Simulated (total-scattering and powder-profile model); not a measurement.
# Thermal motion in the pair distribution function of Ti

Titanium in the cubic space group Im3̄m, with a = 3.282 Å. G(r) was computed for neutrons from the same positions with three strengths of thermal motion, and cut at Q = 25 Å⁻¹.

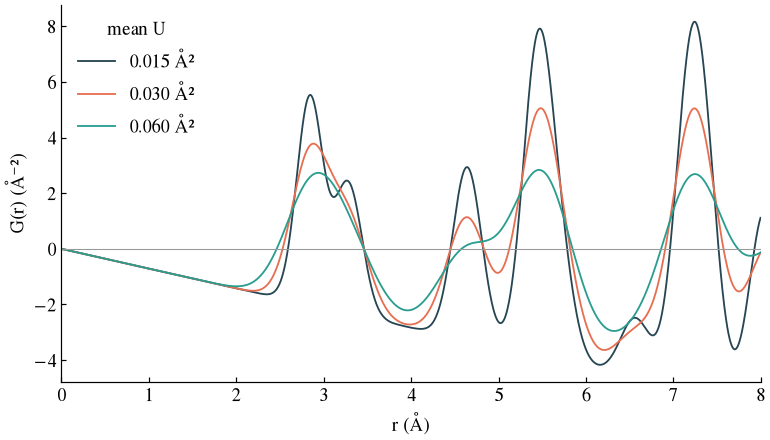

The highest peak shown, at 7.24 Å, sinks from 8.2 to 2.7 Å⁻² as the mean square displacement of the atoms (along one direction) goes from 0.015 to 0.060 Å². A pair's distance spreads by the displacements of both atoms, so its peak has the variance Uᵢ + Uⱼ; the number of pairs, and with it the area, stays. The model lets near neighbours move partly together, which keeps the first peaks sharper than the far ones.
